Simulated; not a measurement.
**C9H5NO4Os: single points with varied inputs**

How do the results and run time of C9H5NO4Os respond when the settings are drawn wide?

The runs use an electronic-structure code, Gaussian basis; the settings change from run to run.

## Step 1: The geometry

An earlier PBE0-D4 in a triple-zeta def2 set relaxation fixed the geometry. Os takes a core potential in def2 sets; no spin-orbit term is included.

SMILES `[O+]#[C][Os-5]([C]#[O+])([C]#[O+])([C]#[O+])[n+]1ccccc1`, 20 atoms, charge 0, spin multiplicity 1.

Atoms are counted from 1 here; the program's logs count them from 0.

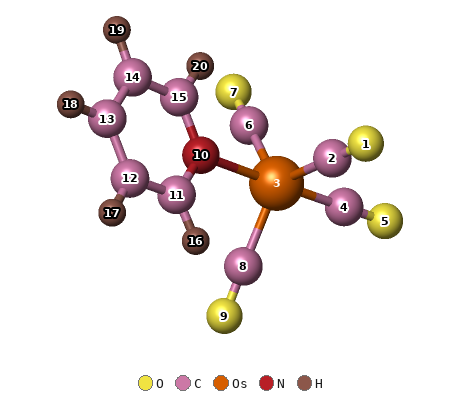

The geometry (oxygen yellow, carbon pink, osmium orange, nitrogen red, hydrogen brown); atoms are numbered from 1 in the order of the file.

## Step 2: LC-wPBE/def2-SVP

in.yaml reads:

```yaml
crystal:
  periodic: [false, false, false]
  atoms:
    - {symbol: O, position_ang: [2.344462, -0.939275, -2.409448]}
    - {symbol: C, position_ang: [1.452296, -0.282262, -2.114341]}
    - {symbol: Os, position_ang: [-0.058885, 0.839904, -1.634510]}
    - {symbol: C, position_ang: [-0.048475, 1.649760, -3.345660]}
    - {symbol: O, position_ang: [-0.037030, 2.134230, -4.379451]}
    - {symbol: C, position_ang: [0.189544, 2.567650, -0.798393]}
    - {symbol: O, position_ang: [0.328566, 3.605653, -0.328814]}
    - {symbol: C, position_ang: [-1.883551, 0.252868, -1.904227]}
    - {symbol: O, position_ang: [-2.967940, -0.075676, -2.086727]}
    - {symbol: N, position_ang: [-0.012306, -0.141565, 0.321240]}
    - {symbol: C, position_ang: [-0.683996, -1.279792, 0.536475]}
    - {symbol: C, position_ang: [-0.651489, -1.949837, 1.743133]}
    - {symbol: C, position_ang: [0.108471, -1.436297, 2.779386]}
    - {symbol: C, position_ang: [0.811106, -0.264630, 2.558741]}
    - {symbol: C, position_ang: [0.728186, 0.347331, 1.323970]}
    - {symbol: H, position_ang: [-1.257010, -1.660465, -0.297560]}
    - {symbol: H, position_ang: [-1.218021, -2.865229, 1.854680]}
    - {symbol: H, position_ang: [0.155109, -1.940342, 3.737203]}
    - {symbol: H, position_ang: [1.426153, 0.181643, 3.329378]}
    - {symbol: H, position_ang: [1.274790, 1.256341, 1.114925]}
basis:
  gaussian: {orbitals: def2-SVP}
hamiltonian: {xc: {name: LC-wPBE}}
output: {forces: true}
```

On the command line:

```bash
dft run in.yaml --threads 11 --pin off --events-out ev --progress --plain --max-ram 166912MiB --backend cpu
```

Log, cut to the lines that bear on the results:

```text
Functional definition: LC-wPBE
  name "LC-wPBE"
  cite "Vydrov & Scuseria, J. Chem. Phys. 125, 234109 (2006) doi:10.1063/1.2409292"
  cite "Heyd & Scuseria, J. Chem. Phys. 120, 7274 (2004) doi:10.1063/1.1668634"
  cite "Ernzerhof & Perdew, J. Chem. Phys. 109, 3313 (1998) doi:10.1063/1.476928"
  cite "Perdew, Burke & Ernzerhof, Phys. Rev. Lett. 77, 3865 (1996) doi:10.1103/PhysRevLett.77.3865"
  parent pbe
[...]
2753 factors; their error is unknown
773 factors; integrals over basis functions are off by at most 1.5e-5 eV
[...]
mean field -21535.57554325 eV, -791.4178038770 hartree, gradient 3.3e-5 eV, S^2 0.000000; 0 other end points of the search recorded, 0 dependent functions left out
[...]
reference -21535.57554326 eV, -791.4178038773 hartree; 57, 57 occupied and 196, 196 virtual orbitals, 2753 factors
Total energy: -21535.57554326 eV, -791.4178038773 hartree
Atom 0 at     2.344462    -0.939275    -2.409448 Å, force     0.051304    -0.041189    -0.009504 eV/Å
Atom 1 at     1.452296    -0.282262    -2.114341 Å, force     0.150221    -0.110217    -0.048656 eV/Å
Atom 2 at    -0.058885     0.839904    -1.634510 Å, force     0.012401     0.049383    -0.124368 eV/Å
Atom 3 at    -0.048475     1.649760    -3.345660 Å, force     0.004884     0.005115    -0.022715 eV/Å
Atom 4 at    -0.037030     2.134230    -4.379451 Å, force     0.001965     0.069019    -0.147871 eV/Å
Atom 5 at     0.189544     2.567650    -0.798393 Å, force    -0.003243     0.203691     0.064537 eV/Å
Atom 6 at     0.328566     3.605653    -0.328814 Å, force     0.014960     0.032953     0.039266 eV/Å
Atom 7 at    -1.883551     0.252868    -1.904227 Å, force    -0.208436    -0.023596    -0.045078 eV/Å
Atom 8 at    -2.967940    -0.075676    -2.086727 Å, force    -0.042889    -0.030944     0.008652 eV/Å
Atom 9 at    -0.012306    -0.141565     0.321240 Å, force     0.007813    -0.110343     0.211416 eV/Å
Atom 10 at    -0.683996    -1.279792     0.536475 Å, force     0.188336     0.198806     0.118858 eV/Å
Atom 11 at    -0.651489    -1.949837     1.743133 Å, force     0.056359     0.080360     0.013946 eV/Å
Atom 12 at     0.108471    -1.436297     2.779386 Å, force    -0.010674     0.092880    -0.170164 eV/Å
Atom 13 at     0.811106    -0.264630     2.558741 Å, force    -0.063691    -0.056830    -0.051891 eV/Å
Atom 14 at     0.728186     0.347331     1.323970 Å, force    -0.177035    -0.223251    -0.085256 eV/Å
Atom 15 at    -1.257010    -1.660465    -0.297560 Å, force    -0.201322    -0.142821    -0.268148 eV/Å
Atom 16 at    -1.218021    -2.865229     1.854680 Å, force    -0.165561    -0.274395     0.041407 eV/Å
Atom 17 at     0.155109    -1.940342     3.737203 Å, force     0.013514    -0.151764     0.289589 eV/Å
Atom 18 at     1.426153     0.181643     3.329378 Å, force     0.182654     0.126017     0.235381 eV/Å
Atom 19 at     1.274790     1.256341     1.114925 Å, force     0.188440     0.307126    -0.049402 eV/Å
Dipole moment:     0.056369    -0.684719     1.315357 e Å
```

Wall time 3.4 s (11 threads of AMD EPYC 7R13, shared host).

Largest force 0.364 eV/Å, dipole 7.13 D.

## Step 3: r2SCAN0/def2-TZVP

Set apart from the defaults: D4 dispersion.

Changes to in.yaml since step 2:

```diff
@@ -24,4 +24,3 @@
 basis:
-  gaussian: {orbitals: def2-SVP}
-hamiltonian: {xc: {name: LC-wPBE}}
-output: {forces: true}
+  gaussian: {orbitals: def2-TZVP}
+hamiltonian: {xc: {name: r2SCAN0}, dispersion: d4}
```

On the command line:

```bash
dft run in.yaml --threads 11 --pin off --events-out ev --progress --plain --max-ram 166912MiB --backend cuda --devices 0, --max-vram 75GiB
```

Log, cut to the lines that bear on the results:

```text
Functional definition: r2SCAN0
  name "r2SCAN0"
  cite "Bursch, Neugebauer, Ehlert & Grimme, J. Chem. Phys. 156, 134105 (2022) doi:10.1063/5.0086040"
  cite "Furness, Kaplan, Ning, Perdew & Sun, J. Phys. Chem. Lett. 11, 8208 (2020) doi:10.1021/acs.jpclett.0c02405"
  cite "Furness, Kaplan, Ning, Perdew & Sun, J. Phys. Chem. Lett. 11, 9248 (2020) doi:10.1021/acs.jpclett.0c03077"
  parent r2scan
[...]
3017 factors; their error is unknown
[...]
mean field -21557.64303742 eV, -792.2287693300 hartree, gradient 1.4e-5 eV, S^2 0.000000; 0 other end points of the search recorded, 0 dependent functions left out
reference -21557.64304983 eV, -792.2287697859 hartree; 57, 57 occupied and 447, 447 virtual orbitals, 3017 factors
Total energy: -21557.90604775 eV, -792.2384347811 hartree
```

It took 2.5 s on 1 × H100 with 11 threads of AMD EPYC 7R13, shared host.

## Step 4: revPBE0/def2-mTZVP

This run has atoms shaken by 0.08 Å.

in.yaml reads:

```yaml
crystal:
  periodic: [false, false, false]
  atoms:
    - {symbol: O, position_ang: [2.393183, -1.048150, -2.527129]}
    - {symbol: C, position_ang: [1.536579, -0.428938, -1.974712]}
    - {symbol: Os, position_ang: [-0.054122, 0.901236, -1.705213]}
    - {symbol: C, position_ang: [-0.053090, 1.750445, -3.449462]}
    - {symbol: O, position_ang: [0.026892, 2.130065, -4.357129]}
    - {symbol: C, position_ang: [0.142430, 2.479653, -0.795197]}
    - {symbol: O, position_ang: [0.414628, 3.546667, -0.444496]}
    - {symbol: C, position_ang: [-1.888614, 0.179723, -1.929871]}
    - {symbol: O, position_ang: [-3.050683, 0.062273, -2.166786]}
    - {symbol: N, position_ang: [-0.099356, -0.126306, 0.414685]}
    - {symbol: C, position_ang: [-0.719267, -1.366211, 0.542999]}
    - {symbol: C, position_ang: [-0.683643, -1.957879, 1.792129]}
    - {symbol: C, position_ang: [-0.013644, -1.449980, 2.806253]}
    - {symbol: C, position_ang: [0.757162, -0.262571, 2.607557]}
    - {symbol: C, position_ang: [0.772577, 0.354174, 1.339410]}
    - {symbol: H, position_ang: [-1.372268, -1.695869, -0.275880]}
    - {symbol: H, position_ang: [-1.193678, -2.820237, 1.872478]}
    - {symbol: H, position_ang: [0.066496, -1.867039, 3.759347]}
    - {symbol: H, position_ang: [1.435304, 0.150580, 3.305354]}
    - {symbol: H, position_ang: [1.194667, 1.170629, 1.176585]}
basis:
  gaussian: {orbitals: def2-mTZVP}
hamiltonian: {xc: {name: revPBE0}}
output: {forces: true}
```

Launched as before.

Log, cut to the lines that bear on the results:

```text
Functional definition: revPBE0
  name "revPBE0"
  cite "Zhang & Yang, Phys. Rev. Lett. 80, 890 (1998) doi:10.1103/PhysRevLett.80.890"
  cite "Adamo & Barone, J. Chem. Phys. 110, 6158 (1999) doi:10.1063/1.478522"
  cite "Perdew, Burke & Ernzerhof, Phys. Rev. Lett. 77, 3865 (1996) doi:10.1103/PhysRevLett.77.3865"
[...]
3020 factors; their error is unknown
[...]
mean field -21556.03529230 eV, -792.1696857864 hartree, gradient 5.0e-5 eV, S^2 0.000000; 0 other end points of the search recorded, 0 dependent functions left out
[...]
reference -21556.03534589 eV, -792.1696877559 hartree; 57, 57 occupied and 280, 280 virtual orbitals, 3020 factors
Total energy: -21556.03534589 eV, -792.1696877559 hartree
Atom 0 at     2.393183    -1.048150    -2.527129 Å, force    -2.800661     1.892252     2.472314 eV/Å
[...]
Atom 10 at    -0.719267    -1.366211     0.542999 Å, force     0.661535     3.335195     0.632018 eV/Å
Atom 11 at    -0.683643    -1.957879     1.792129 Å, force    -0.489553     0.396249    -2.932633 eV/Å
Atom 12 at    -0.013644    -1.449980     2.806253 Å, force     3.250165     3.769892     1.229733 eV/Å
Atom 13 at     0.757162    -0.262571     2.607557 Å, force    -0.347625    -0.717404    -1.890727 eV/Å
Atom 14 at     0.772577     0.354174     1.339410 Å, force    -6.131665    -8.578539     2.780537 eV/Å
Atom 15 at    -1.372268    -1.695869    -0.275880 Å, force     0.612157     0.104002     0.384475 eV/Å
Atom 16 at    -1.193678    -2.820237     1.872478 Å, force    -1.791995    -3.092884     0.540224 eV/Å
Atom 17 at     0.066496    -1.867039     3.759347 Å, force    -0.275007    -0.969825     1.372865 eV/Å
Atom 18 at     1.435304     0.150580     3.305354 Å, force     0.355643     0.140724     1.154948 eV/Å
Atom 19 at     1.194667     1.170629     1.176585 Å, force     3.920414     7.018794    -1.651054 eV/Å
Dipole moment:     0.082100    -0.734788     1.161643 e Å
```

Run time: 2.1 s. Hardware: 1 × H100 with 11 threads of AMD EPYC 7R13, shared host.

Largest force 32.263 eV/Å, dipole 6.61 D.

## Step 5: RPA/def2-TZVPP

This run has charge +1, multiplicity 2.

in.yaml reads:

```yaml
crystal:
  periodic: [false, false, false]
  atoms:
    - {symbol: O, position_ang: [2.344462, -0.939275, -2.409448]}
    - {symbol: C, position_ang: [1.452296, -0.282262, -2.114341]}
    - {symbol: Os, position_ang: [-0.058885, 0.839904, -1.634510]}
    - {symbol: C, position_ang: [-0.048475, 1.649760, -3.345660]}
    - {symbol: O, position_ang: [-0.037030, 2.134230, -4.379451]}
    - {symbol: C, position_ang: [0.189544, 2.567650, -0.798393]}
    - {symbol: O, position_ang: [0.328566, 3.605653, -0.328814]}
    - {symbol: C, position_ang: [-1.883551, 0.252868, -1.904227]}
    - {symbol: O, position_ang: [-2.967940, -0.075676, -2.086727]}
    - {symbol: N, position_ang: [-0.012306, -0.141565, 0.321240]}
    - {symbol: C, position_ang: [-0.683996, -1.279792, 0.536475]}
    - {symbol: C, position_ang: [-0.651489, -1.949837, 1.743133]}
    - {symbol: C, position_ang: [0.108471, -1.436297, 2.779386]}
    - {symbol: C, position_ang: [0.811106, -0.264630, 2.558741]}
    - {symbol: C, position_ang: [0.728186, 0.347331, 1.323970]}
    - {symbol: H, position_ang: [-1.257010, -1.660465, -0.297560]}
    - {symbol: H, position_ang: [-1.218021, -2.865229, 1.854680]}
    - {symbol: H, position_ang: [0.155109, -1.940342, 3.737203]}
    - {symbol: H, position_ang: [1.426153, 0.181643, 3.329378]}
    - {symbol: H, position_ang: [1.274790, 1.256341, 1.114925]}
basis:
  gaussian: {orbitals: def2-TZVPP}
total_charge: 1
magnetization: {spin_polarized: true, initial_magnetization: 1}
hamiltonian: {xc: {name: HF}}
correlation: {method: rpa}
```

Launched as before.

Log, cut to the lines that bear on the results:

```text
Functional definition: HF
  name "HF"
  cite "Fock, Z. Phys. 61, 126 (1930) doi:10.1007/BF01340294"
  parent pbe
[...]
3560 factors; integrals over basis functions are off by at most 1.1e-3 eV
[...]
mean field -21432.47082336 eV, -787.6287753078 hartree, gradient 2.9e-6 eV, S^2 1.080955; 9 other end points of the search recorded, 0 dependent functions left out
14 core orbitals not correlated: weight in the atoms' cores, before any rotation towards them, 1.000 or more for the frozen orbitals, at most 0.000 for the correlated occupied ones
reference -21432.47082336 eV, -787.6287753078 hartree; 43, 42 occupied and 503, 504 virtual orbitals, 3560 factors
Total energy: -21522.45850272 eV, -790.9357615284 hartree
```

Wall time 12 s (1 × H100 with 11 threads of AMD EPYC 7R13, shared host); peak host memory 3.5 GiB.

⟨S²⟩ 1.081. The spin excess of 0.33 shows a contaminated determinant.

## Step 6: wB97X/def2-SVP

This run has atoms shaken by 0.15 Å.

in.yaml reads:

```yaml
crystal:
  periodic: [false, false, false]
  atoms:
    - {symbol: O, position_ang: [2.374821, -0.797926, -2.636210]}
    - {symbol: C, position_ang: [1.351644, -0.280126, -2.161801]}
    - {symbol: Os, position_ang: [-0.035753, 0.591967, -1.582461]}
    - {symbol: C, position_ang: [-0.079283, 1.712477, -3.110884]}
    - {symbol: O, position_ang: [0.063825, 2.190875, -4.462170]}
    - {symbol: C, position_ang: [0.352790, 2.428185, -0.812106]}
    - {symbol: O, position_ang: [0.409373, 3.576277, -0.485680]}
    - {symbol: C, position_ang: [-2.059894, 0.228022, -1.927960]}
    - {symbol: O, position_ang: [-2.724510, -0.214440, -2.250401]}
    - {symbol: N, position_ang: [-0.180883, -0.281943, 0.373984]}
    - {symbol: C, position_ang: [-0.574615, -1.186057, 0.612327]}
    - {symbol: C, position_ang: [-0.495917, -2.028282, 1.606475]}
    - {symbol: C, position_ang: [0.182140, -1.674946, 2.873343]}
    - {symbol: C, position_ang: [0.957726, -0.148877, 2.577274]}
    - {symbol: C, position_ang: [0.888231, 0.327064, 1.307741]}
    - {symbol: H, position_ang: [-1.240408, -1.736194, -0.479621]}
    - {symbol: H, position_ang: [-1.356481, -2.805916, 1.725675]}
    - {symbol: H, position_ang: [0.319519, -2.009540, 3.593968]}
    - {symbol: H, position_ang: [1.317277, 0.241410, 3.241419]}
    - {symbol: H, position_ang: [1.004703, 1.138722, 1.376309]}
basis:
  gaussian: {orbitals: def2-SVP}
hamiltonian: {xc: {name: wB97X}}
output: {forces: true}
```

On the command line:

```bash
dft run in.yaml --threads 11 --pin off --events-out ev --progress --plain --max-ram 166912MiB --backend cpu
```

Log, cut to the lines that bear on the results:

```text
Functional definition: wB97X
  name "wB97X"
  cite "Chai & Head-Gordon, J. Chem. Phys. 128, 084106 (2008) doi:10.1063/1.2834918"
  cite "Becke, J. Chem. Phys. 107, 8554 (1997) doi:10.1063/1.475007"
[...]
  # The coefficients of nought are those of the uniform gas.
[...]
      + exact_x_lr(omega)
[...]
      + integral(e_c_pw_opposite_spin*poly(b97_u_opposite, 1, cos1, cos2, cos3, cos4))
2532 factors; integrals over basis functions are off by at most 1.2e-3 eV
560 factors; integrals over basis functions are off by at most 4.4e-6 eV
[...]
mean field -21512.76535912 eV, -790.5795450714 hartree, gradient 6.4e-5 eV, S^2 0.000000; 0 other end points of the search recorded, 0 dependent functions left out
[...]
reference -21512.76531798 eV, -790.5795435599 hartree; 57, 57 occupied and 196, 196 virtual orbitals, 2532 factors
Total energy: -21512.76531798 eV, -790.5795435599 hartree
[...]
Atom 10 at    -0.574615    -1.186057     0.612327 Å, force   -19.204379   -35.688837     0.210640 eV/Å
Atom 11 at    -0.495917    -2.028282     1.606475 Å, force    -0.445850    -5.294626    12.467495 eV/Å
Atom 12 at     0.182140    -1.674946     2.873343 Å, force    -3.088882    14.869234   -28.694943 eV/Å
Atom 13 at     0.957726    -0.148877     2.577274 Å, force    -9.864407   -14.095852   -14.157625 eV/Å
Atom 14 at     0.888231     0.327064     1.307741 Å, force    -6.976432   -21.732525     1.103100 eV/Å
Atom 15 at    -1.240408    -1.736194    -0.479621 Å, force     1.253750     0.988474     3.335503 eV/Å
Atom 16 at    -1.356481    -2.805916     1.725675 Å, force     2.046915     0.765070    -0.602159 eV/Å
Atom 17 at     0.319519    -2.009540     3.593968 Å, force     3.502475   -10.892110    22.146903 eV/Å
Atom 18 at     1.317277     0.241410     3.241419 Å, force     8.045020     8.444419    13.995687 eV/Å
Atom 19 at     1.004703     1.138722     1.376309 Å, force     3.737822    22.078335    -0.703041 eV/Å
Dipole moment:    -0.927679    -0.592995     1.998130 e Å
```

Wall time 8 s (11 threads of AMD EPYC 7R13, shared host).

Largest force 95.586 eV/Å, dipole 10.96 D.

## Step 7: HF/def2-TZVPD

Options: atoms shaken by 0.08 Å, a grid of angular degree 47.

in.yaml reads:

```yaml
crystal:
  periodic: [false, false, false]
  atoms:
    - {symbol: O, position_ang: [2.223005, -0.873717, -2.260584]}
    - {symbol: C, position_ang: [1.492408, -0.243668, -1.984116]}
    - {symbol: Os, position_ang: [-0.028756, 0.756566, -1.656205]}
    - {symbol: C, position_ang: [-0.044739, 1.619308, -3.289587]}
    - {symbol: O, position_ang: [0.114345, 2.134724, -4.479542]}
    - {symbol: C, position_ang: [0.269093, 2.578850, -0.744946]}
    - {symbol: O, position_ang: [0.225264, 3.731381, -0.343470]}
    - {symbol: C, position_ang: [-1.920614, 0.082699, -1.938653]}
    - {symbol: O, position_ang: [-2.993632, -0.162589, -2.108624]}
    - {symbol: N, position_ang: [-0.054580, -0.118092, 0.179537]}
    - {symbol: C, position_ang: [-0.784275, -1.425202, 0.590680]}
    - {symbol: C, position_ang: [-0.683408, -1.925636, 1.815962]}
    - {symbol: C, position_ang: [0.185925, -1.348533, 2.814711]}
    - {symbol: C, position_ang: [0.835031, -0.360333, 2.543724]}
    - {symbol: C, position_ang: [0.624016, 0.252690, 1.241338]}
    - {symbol: H, position_ang: [-1.339620, -1.744699, -0.260806]}
    - {symbol: H, position_ang: [-1.208432, -2.911115, 1.854163]}
    - {symbol: H, position_ang: [0.117201, -2.004304, 3.879078]}
    - {symbol: H, position_ang: [1.489286, 0.170589, 3.289013]}
    - {symbol: H, position_ang: [1.201067, 1.289092, 1.154525]}
basis:
  gaussian: {orbitals: def2-TZVPD, final_grid: {core_spheres: 20, valence_spheres: 16, degree: 47}}
hamiltonian: {xc: {name: HF}}
output: {forces: true}
```

On the command line:

```bash
dft run in.yaml --threads 11 --pin off --events-out ev --progress --plain --max-ram 166912MiB --backend cuda --devices 0, --max-vram 75GiB
```

Log, cut to the lines that bear on the results:

```text
Functional definition: HF
  name "HF"
  cite "Fock, Z. Phys. 61, 126 (1930) doi:10.1007/BF01340294"
  parent pbe
[...]
4109 factors; their error is unknown
[...]
mean field -21432.13044750 eV, -787.6162667258 hartree, gradient 2.4e-5 eV, S^2 0.000000; 0 other end points of the search recorded, 0 dependent functions left out
[...]
reference -21432.13044750 eV, -787.6162667258 hartree; 57, 57 occupied and 561, 561 virtual orbitals, 4109 factors
Total energy: -21432.13044750 eV, -787.6162667258 hartree
Atom 0 at     2.223005    -0.873717    -2.260584 Å, force    17.220401   -14.105403    -5.890065 eV/Å
Atom 1 at     1.492408    -0.243668    -1.984116 Å, force   -13.672642    11.350045     4.276794 eV/Å
Atom 2 at    -0.028756     0.756566    -1.656205 Å, force    -4.212200     4.531472     0.999938 eV/Å
[...]
Atom 10 at    -0.784275    -1.425202     0.590680 Å, force     1.913705     4.389571    -2.140964 eV/Å
Atom 11 at    -0.683408    -1.925636     1.815962 Å, force    -0.705939    -1.839610    -1.417363 eV/Å
Atom 12 at     0.185925    -1.348533     2.814711 Å, force    -6.811385   -11.766315     5.228195 eV/Å
Atom 13 at     0.835031    -0.360333     2.543724 Å, force     5.198552     9.051834    -1.568800 eV/Å
Atom 14 at     0.624016     0.252690     1.241338 Å, force     2.095100     3.929331    -1.658360 eV/Å
Atom 15 at    -1.339620    -1.744699    -0.260806 Å, force    -0.226826    -0.793499     0.394962 eV/Å
Atom 16 at    -1.208432    -2.911115     1.854163 Å, force     0.677438     1.325778     0.999867 eV/Å
Atom 17 at     0.117201    -2.004304     3.879078 Å, force     0.791709     2.598291    -3.248666 eV/Å
Atom 18 at     1.489286     0.170589     3.289013 Å, force    -0.856937    -0.697224    -1.424728 eV/Å
Atom 19 at     1.201067     1.289092     1.154525 Å, force    -1.429523    -2.808675    -0.008638 eV/Å
Dipole moment:     0.211296    -1.138048     1.870153 e Å
```

Run time: 3.8 s. Hardware: 1 × H100 with 11 threads of AMD EPYC 7R13, shared host.

Largest force 23.026 eV/Å, dipole 10.56 D.

(Continued in part 2 of 2.)
